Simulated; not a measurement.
# Run report: FeCo3, single-point calculation (part 1 of 3)

FeCo3 (4 atoms in the cell), computed with DFT r2SCAN, scalar-relativistic, plane waves, PAW, spin-polarised.

The structure derives from a Materials Project entry. Figures and captions count atoms from 1; the log counts them from 0 in places.

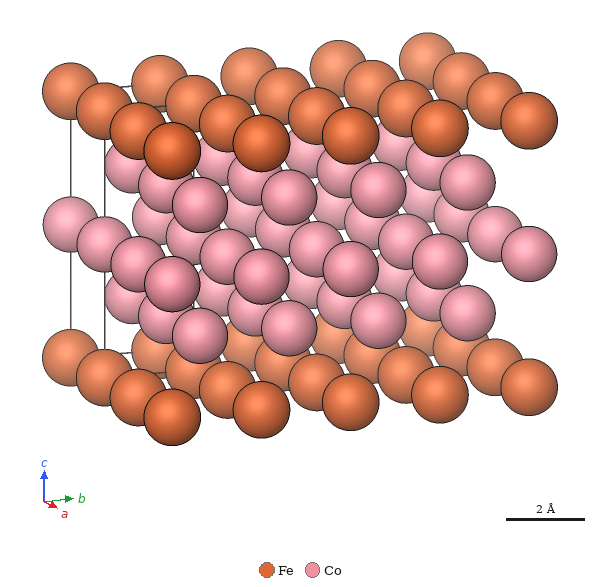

Figure 1. The structure (spheres-only view of the cell of the calculation, repeated 3 × 4 × 1, seen slightly off an axis). An atom can appear more than once, as a periodic image.

### Input file
```yaml
crystal:
  lattice:
    - [2.46601, 0.0, 0.0]
    - [0.0, 2.46601, 0.0]
    - [0.0, 0.0, 7.063459]
  atoms:
    - { symbol: Fe, position: [0.0, 0.0, 0.0], spin: 4.0 }
    - { symbol: Co, position: [0.5, 0.5, 0.745404], spin: 3.0 }
    - { symbol: Co, position: [0.0, 0.0, 0.5], spin: 3.0 }
    - { symbol: Co, position: [0.5, 0.5, 0.254596], spin: 3.0 }
basis:
  ecutwfc: 500
kpoints:
  mp_grid: { grid: [8, 8, 4] }
hamiltonian:
  xc: r2scan
scf:
  occupations: { method: gaussian, width: 0.1 }
output:
  forces: true
  stress: true
  eigenvalues: true
  populations: true
magnetization:
  spin_polarized: true
```

Machine: 1 thread of Intel Xeon @ 2.50GHz (Skylake/Cascade Lake), 189 GiB of memory available, shared host.

Launched with:
```bash
dft run input.yaml --threads 1 --pin off --max-ram 2560MiB --backend cpu --events-out ev --progress --plain --runs-dir out
```

### Output
```
Engine: dft, x86_64-unknown-linux-gnu
Pseudopotentials: kind: paw
Pseudopotential: Fe, paw, valence charge 16, recommended cutoff 500 eV (meta_gga), Fe.paw
Pseudopotential: Co, paw, valence charge 17, recommended cutoff 500 eV (meta_gga), Co.paw
Functional definition: r2SCAN
  parameter k0 = 0.174
  parameter k1 = 0.065
  parameter a1 = 4.9479
  exchange = r2scan_x(k0 = k0, k1 = k1, a1 = a1)
  correlation = r2scan_c
Crystal: 4 atoms, lattice volume = 42.954 Å³
Basis set: ecut = 500 eV, 1125 PW (Γ), exchange–correlation on 72×72×216 points (64 copies of the dense FFT grid, shifted against one another)
Bands: 48, of which v1, the nominal top of the filled ones, is band 34 counted from 1 (33 counted from 0)
Symmetry: 16 space group operations
Space group: P4/mmm (ITA 123), of the structure as read, at distance tolerance 3.5e-5 Å
Magnetic group: BNS 123.339 (UNI 999), of the structure as read, at distance tolerance 3.5e-5 Å
k-points: 45 of 256
Non-local potential: Fe, projectors of the file, l = 0: 3, l = 1: 2, l = 2: 3, l = 3: 1
Non-local potential: Co, projectors of the file, l = 0: 3, l = 1: 2, l = 2: 3, l = 3: 1
PAW form: soft (Blöchl's): semilocal exchange-correlation on the pseudo side does not see the compensation charge
PAW frozen core: Fe, regenerated for the run's functional (the file was generated under x = pbe(κ = 0.804, μ = 0.2195149727645171), c = pbe(β = 0.06672455060314922))
PAW frozen core: Co, regenerated for the run's functional (the file was generated under x = pbe(κ = 0.804, μ = 0.2195149727645171), c = pbe(β = 0.06672455060314922))
PAW one-centre angular grid: Fe, 590 points (default); XC on 160 Gauss nodes
PAW one-centre angular grid: Co, 590 points (default); XC on 160 Gauss nodes
Initial density: superposition of atomic densities (chi_scale 0.1, normalization cell)
Starting moments: Σ|m| = 13 μB on 4 of 4 sites
Initial wavefunctions: pseudopotential atomic-orbital guess
Functional: x = r2scan, c = r2scan; τ floored in thin density (d = 2e-4 eV/Å³)
```
